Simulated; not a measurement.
Phonon calculation, with input and output: HgPd (part 1 of 2)

- system: HgPd (P4/mmm, 2 atoms in the cell)
- method: DFT, PBEsol, PAW with the program's default frozen-core files, scalar-relativistic; harmonic phonons by finite displacements, no spin polarisation

The structure derives from an entry of the Crystallography Open Database. Its volume is 1.03 times that of the source entry. It belongs to a series of runs on one base structure; here: volume scaled by 1.030, PAW files. Figures and captions count atoms from 1; the log counts them from 0 in places.

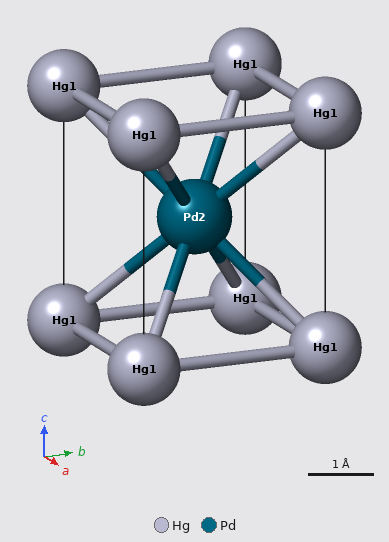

Fig. 1: The input geometry (ball-and-stick view of the cell of the calculation, seen slightly off an axis; atoms are numbered from 1 in the order of the input). An atom can appear more than once, as a periodic image. Near neighbours in the periodic cell (some may lie outside the picture): Hg has 4 Hg at 3.05 Å and 8 Pd at 2.86 Å; Pd has 8 Hg at 2.86 Å and 4 Pd at 3.05 Å.

The input:
```yaml
crystal:
  lattice:
    - [3.05190541396, 0.0, 0.0]
    - [0.0, 3.05190541396, 0.0]
    - [0.0, 0.0, 3.74964574925]
  atoms:
    - { symbol: Hg, position: [0.0, 0.0, 0.0] }
    - { symbol: Pd, position: [0.5, 0.5, 0.5] }
kpoints:
  mp_grid: { grid: [12, 12, 10] }
scf:
  occupations: { method: fermi_dirac, width: 0.1 }
hamiltonian:
  xc: pbesol
  pseudopotentials: { kind: paw }
phonons:
  qmesh: [2, 2, 2]
  qpath:
    path:
      - [0.0, 0.0, 0.0]
      - [0.0, 0.5, 0.0]
      - [0.5, 0.5, 0.0]
      - [0.0, 0.0, 0.0]
      - [0.0, 0.0, 0.5]
      - [0.0, 0.5, 0.5]
      - [0.5, 0.5, 0.5]
      - [0.0, 0.0, 0.5]
      - [0.0, 0.5, 0.0]
    npoints: 6
  temperatures: { t_min: 0, t_max: 1000, t_step: 100 }
```

Run on 1 thread of Arm Neoverse V1, 24 GiB of memory available, shared host.

Command:
```bash
dft run input.yaml --threads 1 --pin off --max-ram 3072MiB --backend cpu --events-out ev --progress --plain --runs-dir out
```

What the program printed:
```
Engine: dft, aarch64-unknown-linux-gnu
Pseudopotentials: kind: paw
Pseudopotential: Hg, paw, valence charge 20, recommended cutoff 420 eV (normal), Hg.paw
Pseudopotential: Pd, paw, valence charge 18, recommended cutoff 420 eV (normal), Pd.paw
Functional definition: PBEsol
  exchange = pbesol_x
  correlation = pbesol_c
Crystal: 8 atoms, lattice volume = 139.699 Å³
Basis set: ecut = 420 eV, 2727 PW (Γ), exchange–correlation on 48×90×108 points (8 copies of the dense FFT grid, shifted against one another)
Bands: 88, of which v1, the nominal top of the filled ones, is band 76 counted from 1 (75 counted from 0)
Symmetry: 32 space group operations
k-points: 84 of 360
Non-local potential: Hg, projectors of the file, l = 0: 3, l = 1: 2, l = 2: 2, l = 3: 1
Non-local potential: Pd, projectors of the file, l = 0: 2, l = 1: 2, l = 2: 2, l = 3: 1
PAW form: soft (Blöchl's): semilocal exchange-correlation on the pseudo side does not see the compensation charge
PAW frozen core: Hg, regenerated for the run's functional, and the local potential with it (the file was generated under x = pbe(κ = 0.804, μ = 0.2195149727645171), c = pbe(β = 0.06672455060314922))
PAW frozen core: Pd, regenerated for the run's functional, and the local potential with it (the file was generated under x = pbe(κ = 0.804, μ = 0.2195149727645171), c = pbe(β = 0.06672455060314922))
PAW one-centre angular grid: Hg, 590 points (default); XC on 64 Gauss nodes
PAW one-centre angular grid: Pd, 590 points (default); XC on 64 Gauss nodes
Initial density: handed on by an earlier stage of this run
Initial wavefunctions: those handed on with the density
Functional: x = pbesol(κ = 0.804, μ = 0.12345679012345678), c = pbesol(β = 0.046)
SCF iter   1: F=—  HF=-82300.651429 eV  |F-HF|=—  |Δ(HF+E_count)|=         —  Δρ=9.21e-8  dr2=1.11e-11  ethr=1.00e-12  ⟨swp⟩=3.2  Hψ=19338  notcnv=0
preconditioner: auto → Kerker (q_TF=auto, 2.767 Å⁻¹)  [metal: Δε(μ)=0.011 eV  Ē_g=9.620 eV  σ=0.100 eV  W_gap=0.03  n_scr=52 (ndim 8)  ℏωp=29.5 eV  f_vac=0.000  D(μ)=1.93/eV (n_scr^D=8)]
SCF iter   2: F=-82300.651429 eV  HF=-82300.651429 eV  |F-HF|=0.00e0  |Δ(HF+E_count)|=    0.00e0  Δρ=5.25e-8  dr2=3.79e-12  ethr=1.00e-12  ⟨swp⟩=3.0  Hψ=16726  notcnv=0
SCF 1 converged in 2 iterations: F = -82300.651429 eV  dr2 = 3.79e-12
  greatest PAW one-centre occupation: 1.000 electrons in one spin orbital (limit 2), on the Hg atom at site 6 (counted from 0), in its partial waves of l = 0
Crystal: 2 atoms, lattice volume = 34.925 Å³
Basis set: ecut = 420 eV, 693 PW (Γ), exchange–correlation on 48×48×54 points (8 copies of the dense FFT grid, shifted against one another)
Bands: 23, of which v1, the nominal top of the filled ones, is band 19 counted from 1 (18 counted from 0)
Symmetry: 16 space group operations
k-points: 168 of 1440
Initial density: read from a saved state, or passed on in memory by an earlier SCF of this step, an earlier step, the calling program or the single point that the run made first
Initial wavefunctions: pseudopotential atomic-orbital guess
iter 1 solved again at ethr=8.81e-9 eV; its pass at ethr=3.10e-3 eV (dr2=3.35e-6 eV) is discarded
SCF iter   1: F=—  HF=-20575.162860 eV  |F-HF|=—  |Δ(HF+E_count)|=         —  Δρ=5.17e-7  dr2=6.80e-11  ethr=8.81e-9  ⟨swp⟩=3.3  Hψ=25298  notcnv=0
eigensolver tolerance schedule: the retry pair's looser diagonalisation over-reported the residual by 49225.31 of it (diagonalisation noise at 0.16 of the residual, at the tolerance the schedule requests for it); recorded, not acted on — ethr = c·dr2/N_el stays at c = 1.0e-1
preconditioner: auto → Kerker (q_TF=auto, 2.767 Å⁻¹)  [metal: Δε(μ)=0.011 eV  Ē_g=11.084 eV  σ=0.100 eV  W_gap=0.03  n_scr=14 (ndim 8)  ℏωp=29.5 eV  f_vac=0.000  D(μ)=0.48/eV (n_scr^D=0)]
SCF iter   2: F=-20575.162857 eV  HF=-20575.162857 eV  |F-HF|=7.28e-11  |Δ(HF+E_count)|=   2.72e-6  Δρ=4.71e-7  dr2=7.80e-11  ethr=1.00e-12  ⟨swp⟩=5.0  Hψ=13327  notcnv=0
SCF 2 converged in 2 iterations: F = -20575.162857 eV  dr2 = 7.80e-11
  greatest PAW one-centre occupation: 1.000 electrons in one spin orbital (limit 2), on the Hg atom at site 0 (counted from 0), in its partial waves of l = 0
phonons: the bands overlap, so this run is a metal and interpolates without the dipole-dipole term. If the crystal is really an insulator or semiconductor, its LO-TO splitting is missing
Symmetry: 1 space group operations
k-points: 182 of 360 (time reversal used)
iter 1 solved again at ethr=4.72e-8 eV; its pass at ethr=3.10e-3 eV (dr2=7.18e-5 eV) is discarded
SCF iter   1: F=—  HF=-82300.651422 eV  |F-HF|=—  |Δ(HF+E_count)|=         —  Δρ=7.66e-5  dr2=1.92e-6  ethr=4.72e-8  ⟨swp⟩=2.2  Hψ=58654  notcnv=0  defer=138
SCF iter   2: F=—  HF=-82300.651412 eV  |F-HF|=—  |Δ(HF+E_count)|=   1.04e-5  Δρ=4.23e-5  dr2=8.27e-7  ethr=1.26e-9  ⟨swp⟩=2.0  Hψ=18785  notcnv=0  defer=138
SCF iter   3: F=—  HF=-82300.651412 eV  |F-HF|=—  |Δ(HF+E_count)|=   1.14e-7  Δρ=5.02e-6  dr2=3.00e-8  ethr=5.44e-10  ⟨swp⟩=2.0  Hψ=22114  notcnv=0  defer=138
SCF iter   4: F=—  HF=-82300.651412 eV  |F-HF|=—  |Δ(HF+E_count)|=   1.67e-9  Δρ=1.91e-6  dr2=7.96e-9  ethr=1.97e-11  ⟨swp⟩=1.4  Hψ=19503  notcnv=0  defer=138
SCF iter   5: F=—  HF=-82300.651412 eV  |F-HF|=—  |Δ(HF+E_count)|=   1.00e-9  Δρ=4.57e-7  dr2=1.51e-9  ethr=5.24e-12  ⟨swp⟩=2.1  Hψ=25567  notcnv=0  defer=138
SCF iter   6: F=—  HF=-82300.651412 eV  |F-HF|=—  |Δ(HF+E_count)|=  1.46e-10  Δρ=2.44e-7  dr2=1.60e-10  ethr=1.00e-12  ⟨swp⟩=1.3  Hψ=15573  notcnv=0  defer=138
SCF iter   7: F=—  HF=-82300.651412 eV  |F-HF|=—  |Δ(HF+E_count)|=  2.91e-11  Δρ=6.85e-8  dr2=1.82e-11  ethr=1.00e-12  ⟨swp⟩=1.0  Hψ=15475  notcnv=0  defer=138
SCF iter   8: F=-82300.651412 eV  HF=-82300.651412 eV  |F-HF|=1.46e-11  |Δ(HF+E_count)|=  1.46e-11  Δρ=2.32e-8  dr2=9.50e-13  ethr=1.00e-12  ⟨swp⟩=4.7  Hψ=53607  notcnv=0
SCF 3 converged in 8 iterations: F = -82300.651412 eV  dr2 = 9.50e-13
Symmetry: 4 space group operations
k-points: 84 of 360 (time reversal used)
iter 1 solved again at ethr=1.48e-7 eV; its pass at ethr=3.10e-3 eV (dr2=2.26e-4 eV) is discarded
SCF iter   1: F=—  HF=-82300.651432 eV  |F-HF|=—  |Δ(HF+E_count)|=         —  Δρ=1.41e-4  dr2=2.53e-5  ethr=1.48e-7  ⟨swp⟩=2.1  Hψ=25706  notcnv=0  defer=64
SCF iter   2: F=—  HF=-82300.651414 eV  |F-HF|=—  |Δ(HF+E_count)|=   1.85e-5  Δρ=8.30e-5  dr2=9.17e-6  ethr=1.67e-8  ⟨swp⟩=1.1  Hψ=7157  notcnv=0  defer=64
SCF iter   3: F=—  HF=-82300.651414 eV  |F-HF|=—  |Δ(HF+E_count)|=   8.45e-7  Δρ=9.85e-6  dr2=5.68e-8  ethr=6.04e-9  ⟨swp⟩=2.0  Hψ=10279  notcnv=0  defer=64
SCF iter   4: F=—  HF=-82300.651415 eV  |F-HF|=—  |Δ(HF+E_count)|=   7.06e-9  Δρ=2.35e-6  dr2=9.93e-9  ethr=3.74e-11  ⟨swp⟩=2.0  Hψ=13309  notcnv=0  defer=64
SCF iter   5: F=—  HF=-82300.651415 eV  |F-HF|=—  |Δ(HF+E_count)|=  8.29e-10  Δρ=7.36e-7  dr2=1.02e-9  ethr=6.53e-12  ⟨swp⟩=2.0  Hψ=8897  notcnv=0  defer=64
SCF iter   6: F=—  HF=-82300.651415 eV  |F-HF|=—  |Δ(HF+E_count)|=  1.16e-10  Δρ=1.95e-7  dr2=8.21e-11  ethr=1.00e-12  ⟨swp⟩=2.0  Hψ=8932  notcnv=0  defer=64
SCF iter   7: F=—  HF=-82300.651415 eV  |F-HF|=—  |Δ(HF+E_count)|=    0.00e0  Δρ=6.51e-8  dr2=1.39e-11  ethr=1.00e-12  ⟨swp⟩=1.0  Hψ=7142  notcnv=0  defer=64
SCF iter   8: F=-82300.651415 eV  HF=-82300.651415 eV  |F-HF|=2.91e-11  |Δ(HF+E_count)|=    0.00e0  Δρ=2.39e-8  dr2=1.04e-12  ethr=1.00e-12  ⟨swp⟩=4.8  Hψ=25511  notcnv=0
SCF 4 converged in 8 iterations: F = -82300.651415 eV  dr2 = 1.04e-12
iter 1 solved again at ethr=3.25e-12 eV; its pass at ethr=3.10e-3 eV (dr2=4.94e-9 eV) is discarded
SCF iter   1: F=—  HF=-82300.651426 eV  |F-HF|=—  |Δ(HF+E_count)|=         —  Δρ=1.78e-6  dr2=2.57e-9  ethr=3.25e-12  ⟨swp⟩=2.0  Hψ=27456  notcnv=0  defer=13
SCF iter   2: F=—  HF=-82300.651415 eV  |F-HF|=—  |Δ(HF+E_count)|=   1.17e-5  Δρ=8.87e-7  dr2=5.37e-10  ethr=1.69e-12  ⟨swp⟩=2.0  Hψ=13223  notcnv=0  defer=13
SCF iter   3: F=—  HF=-82300.651415 eV  |F-HF|=—  |Δ(HF+E_count)|=  7.28e-11  Δρ=1.31e-7  dr2=1.76e-11  ethr=1.00e-12  ⟨swp⟩=1.0  Hψ=7142  notcnv=0  defer=13
iter 4 did not close the SCF: its close was put off for the readings that it lacked (scf_convergence_deferred on its scf_iter line)
SCF iter   4: F=-82300.651415 eV  HF=-82300.651415 eV  |F-HF|=1.46e-11  |Δ(HF+E_count)|=    0.00e0  Δρ=3.86e-8  dr2=1.91e-12  ethr=1.00e-12  ⟨swp⟩=1.0  Hψ=7142  notcnv=0  defer=13
iter 5 did not close the SCF: its close was put off for the readings that it lacked (scf_convergence_deferred on its scf_iter line)
SCF iter   5: F=-82300.651415 eV  HF=-82300.651415 eV  |F-HF|=2.91e-11  |Δ(HF+E_count)|=  2.91e-11  Δρ=8.54e-9  dr2=1.47e-13  ethr=1.00e-12  ⟨swp⟩=1.0  Hψ=7142  notcnv=0  defer=13
iter 6 did not close the SCF: its close was put off for the readings that it lacked (scf_convergence_deferred on its scf_iter line)
SCF iter   6: F=-82300.651415 eV  HF=-82300.651415 eV  |F-HF|=1.46e-11  |Δ(HF+E_count)|=  2.91e-11  Δρ=2.37e-9  dr2=1.14e-14  ethr=1.00e-12  ⟨swp⟩=1.0  Hψ=7142  notcnv=0  defer=13
iter 7 did not close the SCF: its close was put off for the readings that it lacked (scf_convergence_deferred on its scf_iter line)
SCF iter   7: F=-82300.651415 eV  HF=-82300.651415 eV  |F-HF|=0.00e0  |Δ(HF+E_count)|=  2.91e-11  Δρ=7.00e-10  dr2=1.76e-15  ethr=1.00e-12  ⟨swp⟩=1.0  Hψ=7142  notcnv=0  defer=13
SCF iter   8: F=-82300.651415 eV  HF=-82300.651415 eV  |F-HF|=4.37e-11  |Δ(HF+E_count)|=  2.91e-11  Δρ=2.75e-10  dr2=1.40e-16  ethr=1.00e-12  ⟨swp⟩=1.8  Hψ=15392  notcnv=0
SCF 5 converged in 8 iterations: F = -82300.651415 eV  dr2 = 1.40e-16
  greatest PAW one-centre occupation: 1.000 electrons in one spin orbital (limit 2), on the Hg atom at site 2 (counted from 0), in its partial waves of l = 0
Symmetry: 2 space group operations
k-points: 124 of 360 (time reversal used)
iter 1 solved again at ethr=1.41e-7 eV; its pass at ethr=3.10e-3 eV (dr2=2.14e-4 eV) is discarded
SCF iter   1: F=—  HF=-82300.651438 eV  |F-HF|=—  |Δ(HF+E_count)|=         —  Δρ=1.45e-4  dr2=2.61e-5  ethr=1.41e-7  ⟨swp⟩=2.1  Hψ=38480  notcnv=0  defer=83
SCF iter   2: F=—  HF=-82300.651425 eV  |F-HF|=—  |Δ(HF+E_count)|=   1.27e-5  Δρ=8.53e-5  dr2=9.48e-6  ethr=1.72e-8  ⟨swp⟩=1.2  Hψ=10726  notcnv=0  defer=83
SCF iter   3: F=—  HF=-82300.651416 eV  |F-HF|=—  |Δ(HF+E_count)|=   9.41e-6  Δρ=9.82e-6  dr2=7.35e-8  ethr=6.24e-9  ⟨swp⟩=2.0  Hψ=15376  notcnv=0  defer=83
SCF iter   4: F=—  HF=-82300.651416 eV  |F-HF|=—  |Δ(HF+E_count)|=   7.93e-9  Δρ=2.09e-6  dr2=1.15e-8  ethr=4.84e-11  ⟨swp⟩=2.0  Hψ=19069  notcnv=0  defer=83
SCF iter   5: F=—  HF=-82300.651416 eV  |F-HF|=—  |Δ(HF+E_count)|=  6.55e-10  Δρ=7.19e-7  dr2=2.23e-9  ethr=7.60e-12  ⟨swp⟩=2.0  Hψ=12943  notcnv=0  defer=83
SCF iter   6: F=—  HF=-82300.651416 eV  |F-HF|=—  |Δ(HF+E_count)|=  2.33e-10  Δρ=2.60e-7  dr2=2.80e-10  ethr=1.47e-12  ⟨swp⟩=2.0  Hψ=12796  notcnv=0  defer=83
SCF iter   7: F=—  HF=-82300.651416 eV  |F-HF|=—  |Δ(HF+E_count)|=  5.82e-11  Δρ=1.07e-7  dr2=4.64e-11  ethr=1.00e-12  ⟨swp⟩=1.0  Hψ=10538  notcnv=0  defer=83
SCF iter   8: F=-82300.651416 eV  HF=-82300.651416 eV  |F-HF|=1.46e-11  |Δ(HF+E_count)|=    0.00e0  Δρ=3.49e-8  dr2=1.12e-12  ethr=1.00e-12  ⟨swp⟩=4.1  Hψ=43033  notcnv=0
SCF 6 converged in 8 iterations: F = -82300.651416 eV  dr2 = 1.12e-12
Basis set: ecut = 420 eV, 2729 PW (Γ), FFT grids on a1, a1+a2, a3, exchange–correlation on 60×60×108 points (8 copies of the dense FFT grid, shifted against one another)
Symmetry: 64 space group operations
k-points: 48 of 360
SCF iter   1: F=—  HF=-82300.651429 eV  |F-HF|=—  |Δ(HF+E_count)|=         —  Δρ=9.18e-8  dr2=1.11e-11  ethr=1.00e-12  ⟨swp⟩=3.1  Hψ=11082  notcnv=0
preconditioner: auto → Kerker (q_TF=auto, 2.767 Å⁻¹)  [metal: Δε(μ)=0.011 eV  Ē_g=9.560 eV  σ=0.100 eV  W_gap=0.03  n_scr=46 (ndim 8)  ℏωp=29.5 eV  f_vac=0.000  D(μ)=1.93/eV (n_scr^D=6)]
SCF iter   2: F=-82300.651429 eV  HF=-82300.651429 eV  |F-HF|=4.37e-11  |Δ(HF+E_count)|=  1.46e-11  Δρ=5.23e-8  dr2=3.76e-12  ethr=1.00e-12  ⟨swp⟩=3.0  Hψ=9504  notcnv=0
SCF 7 converged in 2 iterations: F = -82300.651429 eV  dr2 = 3.76e-12
k-points: 109 of 360 (time reversal used)
iter 1 solved again at ethr=4.60e-8 eV; its pass at ethr=3.10e-3 eV (dr2=7.00e-5 eV) is discarded
```

Run time: the PBEsol phonon run behind this took 14 min of wall time on one thread of Arm Neoverse V1. The machine was shared, so the time is rough. The program was a development build.
